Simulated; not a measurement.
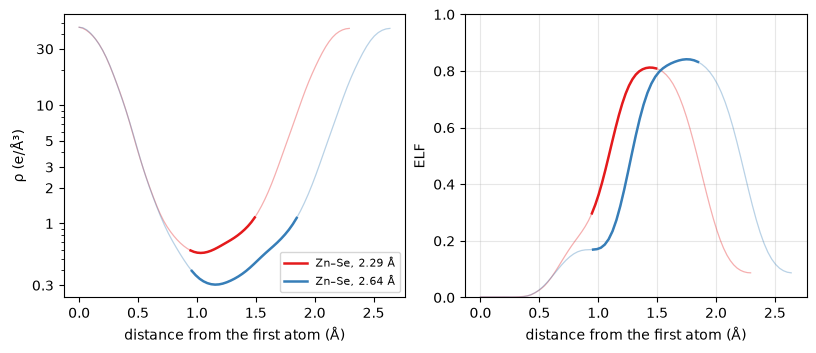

Figure 1: ZnSe. Valence charge density (pseudo) and electron localisation function along straight lines between neighbouring atoms. Thin, pale parts lie inside the atomic spheres.

Space group Imm2; changed on purpose from its base cell (atom 1 (Zn) moved by (-0.300, +0.000) A along x and z); not relaxed (largest force 1.6 eV/Å); computed pressure about 4 GPa in this cell.

Computed with an electronic-structure code, DFT PBE, scalar-relativistic, plane waves, PAW.

Core electrons are frozen (PAW), and the valence fields are smoothed inside the atomic spheres.

```
Zn Se
1.0
     0.00000   -2.83380   -2.83380
     0.00000    2.83380   -2.83380
     5.66760    0.00000    0.00000
Zn Se
2 2
Direct
  0.50000 0.50000 0.44707
  0.00000 0.00000 0.94707
  0.50000 0.00000 0.75000
  0.00000 0.50000 0.25000
```

Compare the contacts.

Zn–Se (2.29 Å): the density is about 0.6 e/Å³ at the midpoint; the ELF is about 0.60 at the midpoint.
Zn–Se (2.64 Å): the density is about 0.34 e/Å³ at the midpoint, with its minimum of 0.3 e/Å³ about 1.2 Å from Zn; the ELF is about 0.55 at the midpoint.

The PBE single point behind this (2 atoms in its input) took 2.9 s on one thread of AMD EPYC 9R45 (Zen 5), with a peak memory of 0.45 GiB. Launch command: `dft run input.yaml --threads 1 --pin off --max-ram 2560MiB --backend cpu --events-out ev --progress --plain --runs-dir out`. The host was shared with other jobs. The program was a development build.
